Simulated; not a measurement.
# Lattice dynamics of AgBr (Fm-3m)

The cell of AgBr (Fm-3m) is at rest. What are its phonons? After the zone centre comes a 4×4×4 q mesh on a 8×8×8 k mesh.

Calculated with an electronic-structure code; DFT PBE, scalar-relativistic, plane waves, PAW; PAW set soft_1.

The database entry behind the starting cell differs from later determinations by our own check (about 0.6 % short of the room-temperature cell), so it need not match the best structure at ambient conditions.

## Step 1: Set-up

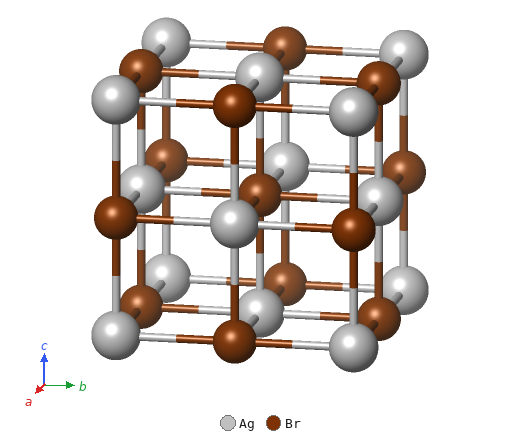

The cell as given, slightly off an axis (silver light grey, bromine brown). This picture shows the conventional cell, with its axes. Some periodic images of atoms are drawn too.

## Step 2: Zone-centre response

The cell comes from relaxations at this level that are not shown. The zone centre comes first: it holds the modes that light can see, as far as symmetry allows. The response to a homogeneous field gives the Born charges and the dielectric tensor.

The input, input.yaml:

```yaml
crystal:
  lattice:
    - [0.0, 2.9208040502, 2.9208040502]
    - [2.9208040502, 0.0, 2.9208040502]
    - [2.9208040502, 2.9208040502, 0.0]
  atoms:
    - { symbol: Ag, position: [0.0, 0.0, 0.0] }
    - { symbol: Br, position: [0.5, 0.5, 0.5] }
kpoints:
  mp_grid: { grid: [8, 8, 8] }
hamiltonian:
  xc: pbe
  pseudopotentials: { kind: paw, paw: { folder: soft_1 } }
scf:
  occupations: { method: fixed }
output:
  eigenvalues: true
phonons:
  method: dfpt
  dielectric: true
  rigid_motions: translations
```

Run with:

```bash
> dft run input.yaml --threads 4 --pin off --max-ram 10240MiB --backend cpu --events-out ev --progress --plain --runs-dir out
```

Numbers of over 12 decimals in the logs are rounded to 6 here.

The program printed:

```text
Engine: dft, aarch64-unknown-linux-gnu
Pseudopotentials: kind: paw
Pseudopotential: Ag, paw, valence charge 19, recommended cutoff 420 eV (normal), soft_1/Ag.paw
Pseudopotential: Br, paw, valence charge 7, recommended cutoff 420 eV (normal), soft_1/Br.paw
Functional definition: PBE
  parameter kappa = 0.804
  parameter beta = 0.066725
  exchange = pbe_x(kappa = kappa, mu = beta*pi^2/3)
  correlation = pbe_c(beta = beta)
Crystal: 2 atoms, lattice volume = 49.835 Å³
Basis set: ecut = 420 eV, 941 PW (Γ), exchange–correlation on 60×60×60 points (8 copies of the dense FFT grid, shifted against one another)
Bands: 17, of which v1, the nominal top of the filled ones, is band 13 counted from 1 (12 counted from 0)
Symmetry: 48 space group operations
k-points: 59 of 512 (irreducible under 8 space group operations, time reversal used)
Non-local potential: Ag, projectors of the file, l = 0: 3, l = 1: 2, l = 2: 2, l = 3: 1
Non-local potential: Br, projectors of the file, l = 0: 2, l = 1: 2, l = 2: 2
PAW form: soft (Blöchl's): semilocal exchange-correlation on the pseudo side does not see the compensation charge
PAW one-centre angular grid: Ag, 590 points (default); XC on 64 Gauss nodes
PAW one-centre angular grid: Br, 110 points (default); XC on 64 Gauss nodes
Initial density: superposition of atomic densities (chi_scale 0.1, normalization cell, long waves kept (reshape's long-wave potential 0.00 eV rms))
Initial wavefunctions: pseudopotential atomic-orbital guess
Functional: x = pbe(κ = 0.804, μ = 0.219515), c = pbe(β = 0.066725)
SCF iter   1: F=—  HF=-10374.829709 eV  |F-HF|=—  |Δ(HF+E_count)|=         —  Δρ=4.35e-2  dr2=1.21e0  ethr=3.10e-3  ⟨swp⟩=4.2  Hψ=3895  notcnv=0  defer=36
preconditioner: auto → none  [insulator: Δε(μ)=0.721 eV  Ē_g=10.876 eV  n_scr=14 (ndim 8)  ℏωp=22.3 eV  f_vac=0.013  ε∞_Penn≈5.2]
SCF iter   2: F=—  HF=-10374.527157 eV  |F-HF|=—  |Δ(HF+E_count)|=   3.03e-1  Δρ=2.66e-2  dr2=3.11e-1  ethr=3.10e-3  ⟨swp⟩=3.1  Hψ=2499  notcnv=0  defer=86
SCF iter   3: F=—  HF=-10374.437966 eV  |F-HF|=—  |Δ(HF+E_count)|=   8.92e-2  Δρ=5.07e-3  dr2=4.11e-3  ethr=1.20e-3  ⟨swp⟩=2.1  Hψ=1932  notcnv=0  defer=109
SCF iter   4: F=—  HF=-10374.440990 eV  |F-HF|=—  |Δ(HF+E_count)|=   3.02e-3  Δρ=1.83e-3  dr2=1.17e-3  ethr=1.58e-5  ⟨swp⟩=2.5  Hψ=1624  notcnv=0  defer=116
SCF iter   5: F=—  HF=-10374.440813 eV  |F-HF|=—  |Δ(HF+E_count)|=   1.77e-4  Δρ=3.19e-4  dr2=6.50e-5  ethr=4.50e-6  ⟨swp⟩=2.8  Hψ=1860  notcnv=0  defer=116
SCF iter   6: F=—  HF=-10374.440797 eV  |F-HF|=—  |Δ(HF+E_count)|=   1.54e-5  Δρ=1.56e-4  dr2=1.48e-5  ethr=2.50e-7  ⟨swp⟩=2.0  Hψ=1485  notcnv=0  defer=2
SCF iter   7: F=—  HF=-10374.440788 eV  |F-HF|=—  |Δ(HF+E_count)|=   9.54e-6  Δρ=3.72e-5  dr2=8.72e-7  ethr=5.71e-8  ⟨swp⟩=2.1  Hψ=1387  notcnv=0
SCF iter   8: F=—  HF=-10374.440795 eV  |F-HF|=—  |Δ(HF+E_count)|=   7.29e-6  Δρ=6.33e-6  dr2=2.06e-8  ethr=3.35e-9  ⟨swp⟩=2.0  Hψ=1372  notcnv=0
SCF iter   9: F=-10374.440795 eV  HF=-10374.440795 eV  |F-HF|=9.82e-11  |Δ(HF+E_count)|=   6.32e-9  Δρ=4.58e-7  dr2=8.38e-11  ethr=1.00e-12  ⟨swp⟩=6.4  Hψ=6518  notcnv=0
SCF 1 converged in 9 iterations: F = -10374.440795 eV  dr2 = 8.38e-11
  greatest PAW one-centre occupation: 1.001 electrons in one spin orbital (limit 2), on the Ag atom at site 0 (counted from 0), in its partial waves of l = 0
DFPT response loops at Γ: preconditioner auto → none (the input reference at scf.mixing.eps_inf says where Resta's filter doesn't serve); β = 0.50; Broyden in place of MSR1
── the response to a field inside a basis, on 8×8×8 k-points: an SCF that follows is theirs, and a resumed run solves both again ──
Bands: 14, of which v1, the nominal top of the filled ones, is band 13 counted from 1 (12 counted from 0)
k-points: 60 of 512 (irreducible under 12 space group operations)
Initial density: handed on by an earlier stage of this run
Initial wavefunctions: pseudopotential atomic-orbital guess (no wavefunctions were taken with the density)
Eigensolver: Dense (60 Hₖ)
SCF iter   1: F=—  HF=-10374.437491 eV  |F-HF|=—  |Δ(HF+E_count)|=         —  Δρ=3.87e-4  dr2=9.00e-6  ethr=1.00e-1
preconditioner: auto → none  [insulator: Δε(μ)=0.980 eV  Ē_g=7.364 eV  n_scr=14 (ndim 8)  ℏωp=22.3 eV  f_vac=0.029  ε∞_Penn≈10.2]
SCF iter   2: F=—  HF=-10374.437505 eV  |F-HF|=—  |Δ(HF+E_count)|=   1.39e-5  Δρ=1.94e-4  dr2=4.20e-6  ethr=3.46e-8
SCF iter   3: F=—  HF=-10374.437510 eV  |F-HF|=—  |Δ(HF+E_count)|=   5.39e-6  Δρ=8.12e-5  dr2=1.34e-6  ethr=1.62e-8
SCF iter   4: F=-10374.437511 eV  HF=-10374.437511 eV  |F-HF|=1.33e-8  |Δ(HF+E_count)|=   3.00e-7  Δρ=1.18e-5  dr2=4.42e-8  ethr=5.14e-9
SCF 1 converged in 4 iterations: F = -10374.437511 eV  dr2 = 4.42e-8
  greatest PAW one-centre occupation: 1.000 electrons in one spin orbital (limit 2), on the Ag atom at site 0 (counted from 0), in its partial waves of l = 0
DFPT response loops at Γ: mixed as the last ones told, above
SCF converged after 9 iterations
Free energy (F): -10374.440795 eV
Harris-Foulkes:  -10374.440795 eV  (|F-HF|=9.82e-11)
Internal energy: -10374.440795 eV  (E = F + TS)
E sigma→0 (E₀):  -10374.440795 eV
Fermi energy:    7.321568 eV
--- Per-component energies (eV) ---
  E_band       = -379.299392
  E_kinetic    = 599.767220
  E_local      = -3271.991056  (includes V_loc(G=0)·N_el)
  E_nonlocal   = 85.654666
  E_hartree    = 1512.039841
  E_xc         = -353.775635
  E_vxc        = -307.250044  (∫ρ·V_xc dr)
  E_paw        = -6272.012167  (= ΣΔE_a)
  E_vpaw       = -509.559553  (= ΣTr[D̂ρ^β])
  E_aug_tail   = 0.000378  (compensation charges beyond the density's cutoff)
  E_ewald      = -2674.124042
  E_smearing   = -0.000000  (= −TS)
  E_closure    = 0.000000  (closes the sum)
  Σ components = -10374.440795   (vs F -10374.440795, Δ=0.00e0)
--- Band table (eV; the first three rows and the last of 59) ---
  k-point 0: bands = [... 9 lower, 4.7372, 5.5737, 5.5737, 5.5737, 8.0093, 17.2577, 17.2577, 17.2577]
  k-point 1: bands = [... 9 lower, 4.7748, 5.2247, 5.9949, 5.9949, 8.8190, 15.9370, 16.8591, 16.8591]
  k-point 2: bands = [... 9 lower, 4.8679, 5.1800, 6.6274, 6.6274, 10.1442, 14.4791, 15.5719, 15.5719]
  k-point 58: bands = [... 9 lower, 5.0969, 5.2032, 5.2032, 5.9324, 11.0349, 14.4535, 14.9869, 14.9869]
--- Phonons (Γ-DFPT): 2 representative perturbations + reference, on 59 of 512 k-points (Σ response iterations 6) ---
  k mesh reduced under 8 symmetry operations, with k and −k counted as one. Each operation leaves every solved perturbation unchanged. A smaller set is not considered because the run solves the response to a homogeneous field
  ASR residual: 1.507e-4 → 0.000e0 eV/Å²; symmetrization residual: 6.099e-6 eV/Å²
  ASR residual per site (eV/Å²): 1.51e-4 4.89e-5
  Γ frequencies (cm⁻¹): 0.00 0.00 0.00 67.64 67.64 67.64
  ε∞ (high-frequency dielectric tensor):
        5.921564     0.000000    -0.000000
        0.000000     5.921564     0.000000
       -0.000000     0.000000     5.921564
  ε⁰ (static dielectric tensor: ions relaxed, cell fixed):
       17.142957    -0.000000     0.000000
       -0.000000    17.142957     0.000000
        0.000000     0.000000    17.142957
  ε⁰ − ε∞ (ionic part):
       11.221393    -0.000000     0.000000
       -0.000000    11.221393     0.000000
        0.000000     0.000000    11.221393
  softest optical mode at Γ: 67.64 cm⁻¹; the repairs (sum rule, projections) moved no ω² at Γ by more than (0.71 cm⁻¹)²
  Born effective charges Z* (e; rows j = field, columns β = displacement):
    site 0:
         1.54493   -0.00000    0.00000
         0.00000    1.54493   -0.00000
         0.00000   -0.00000    1.54493
    site 1:
        -1.54493    0.00000   -0.00000
        -0.00000   -1.54493    0.00000
        -0.00000    0.00000   -1.54493
  Z* charge neutrality: 2.122e-4 e pre-enforcement
  solved inside a basis spanned on kpoints, on 8×8×8 k-points, its susceptibility summed on 12×12×12: ε∞ is read to err by 1.6e-2, Z* by 2.0e-2 e (field_mesh: kpoints solves on kpoints); Z* is corrected for what the basis lacks
  optical modes at Γ without the LO–TO term, one row a degenerate level:
      ω (cm⁻¹)  modes    IR ((D/Å)²/amu)
         67.64      3             3.5989
  optical modes at Γ + LO–TO along q̂ = [1.0000, 0.0000, 0.0000]:
      ω (cm⁻¹)  modes    IR ((D/Å)²/amu)
         67.64      2             2.3993
        115.09      1             1.1996
  optical modes at Γ + LO–TO along q̂ = [0.0000, 1.0000, 0.0000]:
      ω (cm⁻¹)  modes    IR ((D/Å)²/amu)
         67.64      2             2.3993
        115.09      1             1.1996
  optical modes at Γ + LO–TO along q̂ = [0.0000, 0.0000, 1.0000]:
      ω (cm⁻¹)  modes    IR ((D/Å)²/amu)
         67.64      2             2.3993
        115.09      1             1.1996
```

Elapsed: 16 s, on 4 threads of Arm Neoverse V1, shared host; peak memory 0.53 GiB; 60 s of CPU time.

In the SCF lines HF is the Harris–Foulkes energy and dr2 the Hartree energy of the density residual, in eV; the loop may stop once dr2 is under the threshold and the program's other checks hold. Hψ counts applications of the Hamiltonian.

This step gave:

- gap on the k-mesh: 0.6878 eV
- volume per atom: 24.92 Å³
- sum-rule residual before enforcement: 1.51e-4 eV/Å²
- miss of the charge sum rule: 2.12e-4 e
- estimated error of the dielectric tensor: 0.01561
- estimated error of the Born charges: 0.01972 e
- point group: m-3m
- highest optical mode at the zone centre (no LO-TO term): 67.64 cm⁻¹
- lowest optical zone-centre mode: 67.64 cm⁻¹
- mean high-frequency dielectric constant: 5.922
- largest Born charge (third of the trace): 1.545 e
- mean static dielectric constant: 17.14
- top of the zone-centre spectrum with the field: 115.1 cm⁻¹

Without the LO-TO term. Patterns of degenerate modes are one choice out of their space. The modes at Γ (shares of kinetic energy by element, %):

```tsv
mode	frequency (cm⁻¹)	symmetry	Ag %	Br %
1	0.0	acoustic	57	43
2	0.0	acoustic	57	43
3	0.0	acoustic	57	43
4	67.6	T1u	43	57
5	67.6	T1u	43	57
6	67.6	T1u	43	57
```

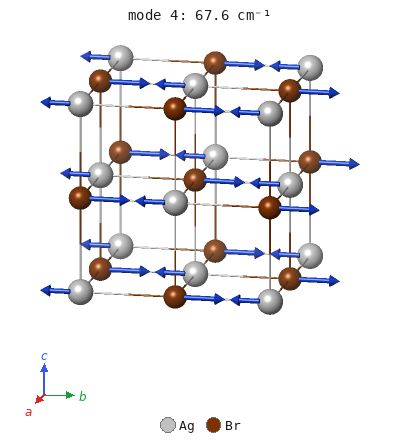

Displacement patterns of mode 4 at Γ; arrows are exaggerated. Some periodic images of atoms are drawn too.

Optical modes at the zone centre, without and with the macroscopic field of the longitudinal modes; each column is sorted by frequency, so a row need not hold one and the same mode. Modes with and without the field, by row:

```tsv
rank among optical modes	no field (cm⁻¹)	q along (1, 0, 0) (cm⁻¹)
1	67.6	67.6
2	67.6	67.6
3	67.6	115.1
```

Born charge (rows field, columns displacement) (e), principal values of the symmetric part by kind of site:

```tsv
atom	atoms with these values	low	middle	high	mean
Ag1	1	1.54	1.54	1.54	1.54
Br2	1	-1.54	-1.54	-1.54	-1.54
```

In full for Br2:

```
-1.54  0.00  0.00
 0.00 -1.54  0.00
 0.00  0.00 -1.54
```

High-frequency dielectric tensor:

```
5.92 0.00 0.00
0.00 5.92 0.00
0.00 0.00 5.92
```

Static dielectric tensor (ions relaxed, fixed cell):

```
17.14  0.00  0.00
 0.00 17.14  0.00
 0.00  0.00 17.14
```

Transverse modes. Lines of the infrared spectrum (strongest = 100):

```tsv
position (cm⁻¹)	label	relative intensity
68	T1u	100
```

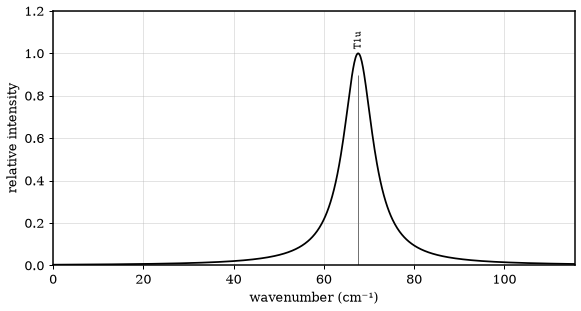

The infrared spectrum, broadened with Lorentzians of width 8 cm⁻¹; bars mark the lines.

Before it was imposed, the acoustic sum rule was missed by 1.5e-4 eV/Å² and the charge sum rule by 2.1e-4 e. Small misses are needed for a sound result but don't prove that mesh and cutoff are converged. The lowest optical mode is real, 67.6 cm⁻¹.

[end of part 1 of 2]

[Logs are printed without paths, hosts, clocks, repeated set-up lines and the standing remarks that a program may print on its own settings, such as how far it seeks lower states.]

[Hosts, paths, dates, database ids (printed as entryN), source tags and the programs' standing remarks are cut or masked in the printed files.]
